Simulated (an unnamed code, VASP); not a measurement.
# Cross-check of CdSe (Cadmoselite) between VASP and the unnamed code, part 2 of 3

Wanted: the spread between two codes on one cell, functional and k mesh.  Valence electrons are named where the data sets of a main pair hold unlike numbers.

VASP 6.6.1 and the unnamed code.

So far: Set-up; the unnamed code: band structure, r2SCAN0.

**3. VASP: band structure, r2SCAN0**

Level of this step: r2SCAN0; plane waves and PAW (Cd, Se) (VASP).

The same cell, functional, mesh and smearing now go to VASP, with its own data sets.

Lines of VASP's logs that name or quote its potential files are left out.

The run reads the wave functions of an earlier VASP run, which isn't shown here.

Contents of INCAR:

```
SYSTEM = CdSe
PREC = Accurate
ENCUT = 400
EDIFF = 1E-06
NELM = 100
ISMEAR = 0
SIGMA = 0.02
LREAL = .FALSE.
ALGO = Normal
LHFCALC = .TRUE.
AEXX = 0.25
METAGGA = R2SCAN
LASPH = .TRUE.
NBANDS = 24
PRECFOCK = Fast
HFRCUT = -1
LORBIT = 11
LWAVE = .FALSE.
LCHARG = .FALSE.
KPAR = 4
```

Contents of POSCAR:

```
CdSe
1.0
    4.2990000000      0.0000000000      0.0000000000
   -2.1495000000      3.7230432109      0.0000000000
    0.0000000000      0.0000000000      7.0100000000
Cd Se
2 2
Direct
    0.3333333333      0.6666666667      0.0000000000
    0.6666666667      0.3333333333      0.5000000000
    0.3333333333      0.6666666667      0.3767900000
    0.6666666667      0.3333333333      0.8767900000
```

Contents of KPOINTS:

```
Automatic mesh
0
Gamma
4 4 2
0 0 0
```

Contents of KPOINTS_OPT:

```
Line mode
6
Line-mode
Reciprocal
  0.00000000   0.00000000   0.00000000 GAMMA
  0.50000000   0.00000000   0.00000000 M

  0.50000000   0.00000000   0.00000000 M
  0.33333333   0.33333333   0.00000000 K

  0.33333333   0.33333333   0.00000000 K
  0.00000000   0.00000000   0.00000000 GAMMA

  0.00000000   0.00000000   0.00000000 GAMMA
  0.00000000   0.00000000   0.50000000 A

  0.00000000   0.00000000   0.50000000 A
  0.50000000   0.00000000   0.50000000 L

  0.50000000   0.00000000   0.50000000 L
  0.33333333   0.33333333   0.50000000 H

  0.33333333   0.33333333   0.50000000 H
  0.00000000   0.00000000   0.50000000 A

  0.50000000   0.00000000   0.50000000 L
  0.50000000   0.00000000   0.00000000 M

  0.33333333   0.33333333   0.00000000 K
  0.33333333   0.33333333   0.50000000 H
```

The projector-augmented-wave data sets are Cd and Se (PBE family, release 64).

Command:

```
$ mpirun -np 8 vasp_std
```

Numbers of over 12 decimals in the logs are rounded to 6 here.

The program printed:

```text
[banner, memory and clock lines left out]
running    8 mpi-ranks, on    1 nodes
 distrk:  each k-point on    2 cores,    4 groups
 distr:  one band on    1 cores,    2 groups

 POSCAR found type information on POSCAR CdSe
 POSCAR found :  2 types and       4 ions
|                                                                             |
|           W    W    AA    RRRRR   N    N  II  N    N   GGGG   !!!           |
|           W    W   A  A   R    R  NN   N  II  NN   N  G    G  !!!           |
|           W    W  A    A  R    R  N N  N  II  N N  N  G       !!!           |
|           W WW W  AAAAAA  RRRRR   N  N N  II  N  N N  G  GGG   !            |
|           WW  WW  A    A  R   R   N   NN  II  N   NN  G    G                |
|           W    W  A    A  R    R  N    N  II  N    N   GGGG   !!!           |
|                                                                             |
|     For optimal performance we recommend to set                             |
|       NCORE = 2 up to number-of-cores-per-socket                            |
|     NCORE specifies how many cores store one orbital (NPAR=cpu/NCORE).      |
|     This setting can greatly improve the performance of VASP for DFT.       |
|     The default, NCORE=1 might be grossly inefficient on modern             |
|     multi-core architectures or massively parallel machines. Do your        |
|     Unfortunately you need to use the default for GW and RPA                |
|     calculations (for HF NCORE is supported but not extensively tested      |
|     yet).                                                                   |
|                                                                             |

|                                                                             |
|               ----> ADVICE to this user running VASP <----                  |
|                                                                             |
|     You enforced a specific xc type in the INCAR file but a different       |
|     [... a line on the potential file left out ...]
|     I HOPE YOU KNOW WHAT YOU ARE DOING!                                     |
|                                                                             |

 LDA part: xc-table for (None), standard interpolation
 found WAVECAR, reading the header
 POSCAR, INCAR and KPOINTS ok, starting setup
 FFT: planning ... GRIDC
 FFT: planning ... GRID_SOFT
 FFT: planning ... GRID
 HFRCUT set to (new)   9.499082
 reading WAVECAR
 the WAVECAR file was read successfully
 initial charge from wavefunction
 entering main loop
       N       E                     dE             d eps       ncg     rms          rms(c)
DAV:   1    -0.607889568981E+02   -0.60789E+02   -0.17018E+00   384   0.107E+01    0.389E+00
DAV:   2    -0.608168453767E+02   -0.27888E-01   -0.13472E-01   432   0.357E+00    0.231E+00
DAV:   3    -0.608142449785E+02    0.26004E-02   -0.13332E-02   432   0.116E+00    0.138E+00
DAV:   4    -0.608135323053E+02    0.71267E-03   -0.25853E-03   456   0.428E-01    0.813E-01
DAV:   5    -0.608134713789E+02    0.60926E-04   -0.74065E-04   440   0.186E-01    0.480E-01
DAV:   6    -0.608134896095E+02   -0.18231E-04   -0.14234E-04   448   0.835E-02    0.282E-01
DAV:   7    -0.608134928763E+02   -0.32669E-05   -0.21682E-05   440   0.392E-02    0.164E-01
DAV:   8    -0.608134919988E+02    0.87759E-06   -0.71070E-06   432   0.234E-02
   1 F= -.60813492E+02 E0= -.60813492E+02  d E =-.689150E-17
 Start KPOINTS_OPT (optional k-point list driver)
k-point batch [1-8\54]
       N       E                     dE             ncg
DAV:   1     0.212812544901E+03   -0.43638E+04      384
DAV:   2    -0.198804195797E+04   -0.22009E+04      416
DAV:   3    -0.213437187049E+04   -0.14633E+03      448
DAV:   4    -0.213756345665E+04   -0.31916E+01      448
DAV:   5    -0.213758879761E+04   -0.25341E-01      456
DAV:   6    -0.213758902937E+04   -0.23176E-03      448
DAV:   7    -0.213758903247E+04   -0.31007E-05      384
DAV:   8    -0.213758903254E+04   -0.78212E-07      312
[...]
k-point batch [49-54\54]
       N       E                     dE             ncg
DAV:   1     0.187948727841E+04   -0.59425E+04      288
DAV:   2     0.274905576916E+03   -0.16046E+04      312
DAV:   3     0.181522554269E+03   -0.93383E+02      352
DAV:   4     0.180040753948E+03   -0.14818E+01      352
DAV:   5     0.180030529088E+03   -0.10225E-01      336
DAV:   6     0.180030450971E+03   -0.78117E-04      328
DAV:   7     0.180030450152E+03   -0.81917E-06      248
```

Hardware: 8 MPI ranks of AMD EPYC 7R43 (Zen 3), shared host.

Parts of OUTCAR (step 3):

```text
ion  position               nearest neighbor table
   1  0.333  0.667  0.000-   4 2.63   4 2.63   4 2.63   3 2.64
   2  0.667  0.333  0.500-   3 2.63   3 2.63   3 2.63   4 2.64
   3  0.333  0.667  0.377-   2 2.63   2 2.63   2 2.63   1 2.64
   4  0.667  0.333  0.877-   1 2.63   1 2.63   1 2.63   2 2.64

  LATTYP: Found a hexagonal cell.
 ALAT       =     4.2990000000
 C/A-ratio  =     1.6306117702

 Subroutine GETGRP returns: Found 12 space group operations
 (whereof  6 operations were pure point group operations)

The static configuration has the point symmetry C_3v.
 The point group associated with its full space group is C_6v.

 Found      8 irreducible k-points:

   k-points           NKPTS =      8   k-points in BZ     NKDIM =     32   number of bands    NBANDS=     24

   dimension x,y,z NGX =    28 NGY =   28 NGZ =   48
   dimension x,y,z NGXF=    56 NGYF=   56 NGZF=   96

   ENCUT  =  400.0 eV  29.40 Ry    5.42 a.u.   7.01  7.01 11.43*2*pi/ulx,y,z

   NELECT =      36.0000    total number of electrons

 k-points in reciprocal lattice and weights: Automatic mesh
   0.00000000  0.00000000  0.00000000       0.031
   0.25000000  0.00000000  0.00000000       0.188
   0.50000000  0.00000000  0.00000000       0.094
   0.25000000  0.25000000  0.00000000       0.188
   0.00000000  0.00000000  0.50000000       0.031
   0.25000000  0.00000000  0.50000000       0.188
   0.50000000  0.00000000  0.50000000       0.094
   0.25000000  0.25000000  0.50000000       0.188

  exchange ACFDT corr.  =         0.00000000  see jH, gK, PRB 81, 115126

 average (electrostatic) potential at core
       1 -37.0323       2 -37.0323       3 -55.4429       4 -55.4429

 E-fermi :  -0.0638

 k-point     1 :       0.0000    0.0000    0.0000
  band No.  band energies     occupation
    ...
     14      -1.0174      2.00000
     15      -1.0174      2.00000
     16      -0.2407      2.00000
     17      -0.1774      2.00000
     18      -0.1774      2.00000
     19       2.4057      0.00000
     20       3.9827      0.00000
     21       7.7727      0.00000
     22       7.7727      0.00000
     23       8.1225      0.00000
    ...

 k-point     2 :       0.2500    0.0000    0.0000
  band No.  band energies     occupation
    ...
     14      -2.8980      2.00000
     15      -2.4012      2.00000
     16      -1.6794      2.00000
     17      -0.7405      2.00000
     18      -0.6055      2.00000
     19       4.3727      0.00000
     20       5.2765      0.00000
     21       6.9507      0.00000
     22       7.7621      0.00000
     23       8.4114      0.00000
    ...

 k-point     3 :       0.5000    0.0000    0.0000
  band No.  band energies     occupation
    ...
     14      -4.1027      2.00000
     15      -3.0800      2.00000
     16      -2.2292      2.00000
     17      -1.6320      2.00000
     18      -1.0272      2.00000
     19       5.0003      0.00000
     20       5.0663      0.00000
     21       6.3595      0.00000
     22       8.1926      0.00000
     23       8.3473      0.00000
    ...

  energy-cutoff  :      400.00
  volume of cell :      112.20
      direct lattice vectors                 reciprocal lattice vectors
     4.299000000  0.000000000  0.000000000     0.232612235  0.134298737  0.000000000
    -2.149500000  3.723043211  0.000000000     0.000000000  0.268597473  0.000000000
     0.000000000  0.000000000  7.010000000     0.000000000  0.000000000  0.142653352

 POSITION                                       TOTAL-FORCE (eV/Angst)
 -----------------------------------------------------------------------------------
     -0.00000      2.48203      0.00000         0.000000      0.000000      0.042942
      2.14950      1.24101      3.50500         0.000000     -0.000000      0.042942
     -0.00000      2.48203      2.64130        -0.000000     -0.000000     -0.042942
      2.14950      1.24101      6.14630        -0.000000     -0.000000     -0.042942
 -----------------------------------------------------------------------------------
    total drift:                                0.000091      0.000030     -0.004431

  FREE ENERGIE OF THE ION-ELECTRON SYSTEM (eV)
  ---------------------------------------------------
  free  energy   TOTEN  =       -60.8134919988 eV

  energy  without entropy=      -60.8134919988  energy(sigma->0) =      -60.81349200

 total charge
# of ion       s       p       d       tot
------------------------------------------
    1        0.401   0.308   9.604  10.312
    2        0.401   0.308   9.604  10.312
    3        1.443   2.500   0.020   3.964
    4        1.443   2.500   0.020   3.964
--------------------------------------------------
tot          3.688   5.616  19.248  28.553

[... 3 further parts left out ...]
```

The k-mesh is coarse for unscreened exact exchange, which converges slowly with it. Spin-orbit coupling is off here; it would split degenerate levels, and it lifts a valence top of Se p states by about 0.1 eV. The PAW data sets were made with PBE, which is usual practice but a small mismatch for other functionals.

**4. Differences**

Known differences besides the potentials themselves: exact exchange at q = 0 is treated differently, which shows on coarse meshes; VASP keeps PBE cores, the unnamed code makes them for the functional; the data sets hold 72 valence electrons in the unnamed code (on its default PAW (the set named soft_2) files) and 36 in VASP; the cutoff is 500 eV in the unnamed code and 400 eV in VASP; VASP takes a coarser grid for exact exchange (PRECFOCK = Fast). Total energies have different zeros and are not compared.

Both answers:

| quantity | unnamed code | VASP | difference |
| --- | --- | --- | --- |
| gap over the path points (eV) | 2.577 | 2.583 | -0.006 |

Forces (eV/Å; atoms numbered as in POSCAR):

| atom | unnamed code x, y, z | VASP x, y, z |
| --- | --- | --- |
| Cd1 | 0.000, 0.000, 0.042 | 0.000, 0.000, 0.043 |
| Cd2 | 0.000, 0.000, 0.042 | 0.000, 0.000, 0.043 |
| Se3 | 0.000, 0.000, -0.042 | 0.000, 0.000, -0.043 |
| Se4 | 0.000, 0.000, -0.042 | 0.000, 0.000, -0.043 |

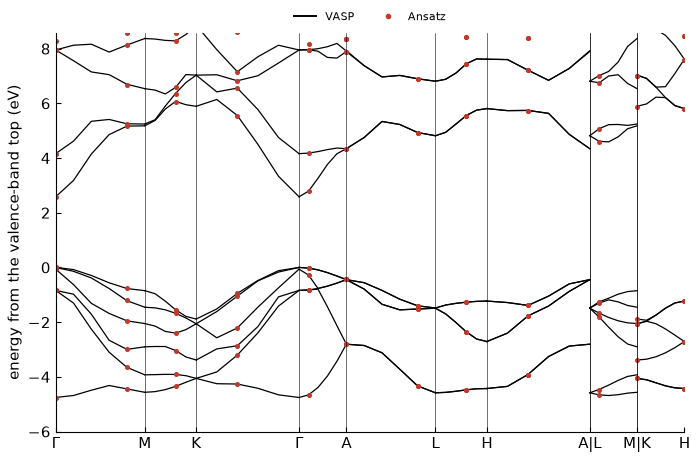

Bands from VASP (lines) and levels from the unnamed code (dots). Dots without a line are higher empty bands that the VASP plot leaves out.

Levels at points of the path, from each program's valence-band top (eV; 4 filled, then empty):

| k (reciprocal lattice) | unnamed code | VASP |
| --- | --- | --- |
| 0.000 0.000 0.000 | -0.84 -0.04 0.00 0.00 2.58 4.16 7.95 | -0.84 -0.06 0.00 0.00 2.58 4.16 7.95 |
| 0.400 0.000 0.000 | -3.00 -1.95 -1.20 -0.76 5.15 5.24 6.68 | -3.00 -1.95 -1.22 -0.77 5.17 5.25 6.70 |
| 0.400 0.200 0.000 | -3.04 -2.40 -1.67 -1.54 6.06 6.36 6.58 | -3.04 -2.40 -1.68 -1.55 6.07 6.37 6.58 |
| 0.200 0.200 0.000 | -2.86 -2.21 -1.05 -0.93 5.54 6.55 6.82 | -2.86 -2.21 -1.05 -0.95 5.55 6.56 6.83 |
| 0.000 0.000 0.100 | -0.82 -0.27 -0.02 -0.02 2.79 4.17 7.96 | -0.82 -0.28 -0.02 -0.02 2.79 4.18 7.96 |
| 0.000 0.000 0.500 | -0.44 -0.44 -0.44 -0.44 4.33 4.33 7.87 | -0.45 -0.45 -0.45 -0.45 4.34 4.34 7.89 |
| 0.400 0.000 0.500 | -1.51 -1.51 -1.40 -1.40 4.92 4.92 6.89 | -1.52 -1.52 -1.40 -1.40 4.93 4.93 6.90 |
| 0.400 0.200 0.500 | -2.36 -2.36 -1.26 -1.26 5.54 5.54 7.44 | -2.36 -2.36 -1.27 -1.27 5.56 5.56 7.45 |
| 0.200 0.200 0.500 | -1.77 -1.77 -1.38 -1.38 5.73 5.73 7.21 | -1.77 -1.77 -1.39 -1.39 5.74 5.74 7.21 |
| 0.500 0.000 0.400 | -1.80 -1.67 -1.30 -1.25 4.60 5.07 6.74 | -1.82 -1.67 -1.30 -1.26 4.61 5.08 6.75 |

The forces differ by 0.8 meV/Å r.m.s., which is 3.3 % of the r.m.s. force of 0.025 eV/Å (both taken over all components). Among the levels compared at these points, filled levels agree within 24 meV and empty ones within 27 meV.

**5. VASP: band structure, r2SCANh with an exact-exchange share of 0.1**

The same path points are solved in both programs, so levels can be compared one by one.

The run reads the wave functions of an earlier VASP run, which isn't shown here.

Edit INCAR of step 3 so:

```diff
@@ -10,3 +10,3 @@
 LHFCALC = .TRUE.
-AEXX = 0.25
+AEXX = 0.1
 METAGGA = R2SCAN
```

POSCAR is that of step 3.

KPOINTS is that of step 3.

KPOINTS_OPT is that of step 3.

Command:

```
$ mpirun -np 8 vasp_std
```

The program printed:

```text
[banner, memory and clock lines left out]
running    8 mpi-ranks, on    1 nodes
[...]
[... a notice as in an earlier step ...]

 [... a notice as in an earlier step ...]

 LDA part: xc-table for (None), standard interpolation
 found WAVECAR, reading the header
 POSCAR, INCAR and KPOINTS ok, starting setup
[...]
HFRCUT set to (new)   9.499082
 reading WAVECAR
 the WAVECAR file was read successfully
 initial charge from wavefunction
 entering main loop
       N       E                     dE             d eps       ncg     rms          rms(c)
DAV:   1    -0.673640769657E+02   -0.67364E+02   -0.96415E-01   384   0.777E+00    0.288E+00
DAV:   2    -0.673627211680E+02    0.13558E-02   -0.60143E-02   448   0.258E+00    0.141E+00
DAV:   3    -0.673620470514E+02    0.67412E-03   -0.61210E-03   480   0.720E-01    0.805E-01
DAV:   4    -0.673622161270E+02   -0.16908E-03   -0.11197E-03   456   0.252E-01    0.479E-01
[...]
DAV:   8    -0.673624597934E+02   -0.10287E-04   -0.60816E-06   456   0.209E-02    0.570E-02
DAV:   9    -0.673624633855E+02   -0.35920E-05   -0.25255E-06   360   0.134E-02    0.336E-02
DAV:  10    -0.673624643727E+02   -0.98723E-06   -0.12457E-06   304   0.951E-03
   1 F= -.67362464E+02 E0= -.67362464E+02  d E =-.169467E-14
 Start KPOINTS_OPT (optional k-point list driver)
k-point batch [1-8\54]
       N       E                     dE             ncg
DAV:   1     0.179146049765E+03   -0.43975E+04      384
DAV:   2    -0.173655593618E+04   -0.19157E+04      440
DAV:   3    -0.184500747921E+04   -0.10845E+03      424
DAV:   4    -0.184669099528E+04   -0.16835E+01      488
DAV:   5    -0.184670137052E+04   -0.10375E-01      504
DAV:   6    -0.184670147675E+04   -0.10623E-03      496
DAV:   7    -0.184670147879E+04   -0.20407E-05      408
DAV:   8    -0.184670147886E+04   -0.62306E-07      368
[...]
k-point batch [49-54\54]
       N       E                     dE             ncg
DAV:   1     0.186200967746E+04   -0.59600E+04      288
DAV:   2     0.471633455623E+03   -0.13904E+04      312
DAV:   3     0.400905687444E+03   -0.70728E+02      368
DAV:   4     0.400124559329E+03   -0.78113E+00      336
DAV:   5     0.400120245226E+03   -0.43141E-02      352
DAV:   6     0.400120209036E+03   -0.36191E-04      352
DAV:   7     0.400120208474E+03   -0.56153E-06      264
```

Hardware: 8 MPI ranks of AMD EPYC 7R43 (Zen 3), shared host.

[end of part 2 of 3]

[Lines on the potential files, build, host, timing and source positions are cut from VASP's logs without a mark.]

[Logs are printed without paths, hosts, clocks, repeated set-up lines and the standing remarks that a program may print on its own settings, such as how far it seeks lower states.]

[Hosts, paths, dates, database ids (printed as entryN), source tags and the programs' standing remarks are cut or masked in the printed files.]
